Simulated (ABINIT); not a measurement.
Related calculations, starting from BP (F-43m).

```xyz
2
Lattice="0.0000 2.2690 2.2690 2.2690 0.0000 2.2690 2.2690 2.2690 0.0000" Properties=species:S:1:pos:R:3 pbc="T T T"
B     0.0000    0.0000    0.0000
P     1.1345    1.1345    1.1345
```

The cell and positions come from the Crystallography Open Database and are kept as given unless a step says otherwise.

One G0W0 run on LDA (6×6×6 mesh, 132 bands, screening to 244.9 eV, Godby-Needs plasmon pole) corrected all points of the mesh. The rows give the lowest empty level at some of them and its correction, each set counted from its own valence top. Program: ABINIT 10.8.3.

| k point | LDA level (eV) | correction (eV) |
| --- | --- | --- |
| (0.500, 0.500, 0.000) | 1.318 | 0.866 |
| (0.333, 0.167, 0.000) | 2.899 | 0.931 |
| Γ | 3.386 | 0.907 |
| (-0.333, 0.167, 0.000) | 3.902 | 0.976 |
| (-0.333, 0.333, 0.167) | 4.432 | 1.009 |

Q: Fit the values against the LDA level by a straight line and predict the withheld point, (0.167, 0.167, 0.000) (LDA level = 2.403). How good is the prediction?

Least squares: the means are x = 3.187 and y = 0.938 eV; Σ(x − x̄)(y − ȳ) = 0.2452 and Σ(x − x̄)² = 5.678, so the slope is 0.04319.

correction: 0.800 +0.0432 x eV, with an r.m.s. residual of 0.020 eV. It predicts 0.904 eV; the run gave 0.920 eV, a miss of +0.016 eV, 11 % of the range of the series. The form holds roughly.

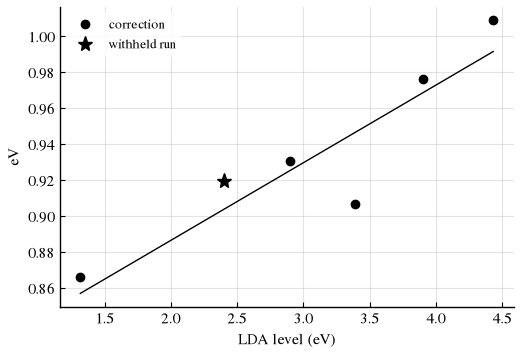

The fit and the withheld run.

A rigid shift has slope zero. Here the lowest empty band is stretched by 4.3 %, and over these points the correction spans 0.14 eV.

Limits: not at the basis limit.

Measured cost of this study's runs, whether or not they are used above (ABINIT, LDA, BP, 2 atoms, cutoff 34 Ha), all on 4 MPI ranks of Arm Neoverse V2, shared host:

| run | k-mesh | bands | screening cutoff | frequencies | wall time |
| --- | --- | --- | --- | --- | --- |
| SCF | 8×8×8 | – | – | – | 3.3 s |
| states at fixed density | 6×6×6 | 140 | – | – | 13 s |
| screening | 6×6×6 | 132 | 9 Ha | plasmon pole | 46 s |
| G0W0 self-energy | 6×6×6 | 132 | 9 Ha | plasmon pole | 7.5 min |

Each time is that of one step. Some steps read the files of earlier runs, which need not all be listed here.

[Paths, hosts, dates, memory and timing lines, banners, echoed tables and standing remarks are left out of the program output.]

[Logs are printed without paths, hosts, clocks, repeated set-up lines and the standing remarks that a program may print on its own settings, such as how far it seeks lower states.]

[Runs of the session that timed out or met a known fault of the program may be left out.]

[Hosts, paths, dates, database ids (printed as entryN), source tags and the programs' standing remarks are cut or masked in the printed files.]

[G0W0 gaps are taken among the corrected bands and points alone; a level outside them can change the order at an edge.]

[Where the unnamed code stands beside ABINIT at settings called matched, ABINIT's density can come from a denser mesh and the files from another edition; pairs whose starting gaps differed by over 0.03 eV were left out, so agreement reads better than it is.]
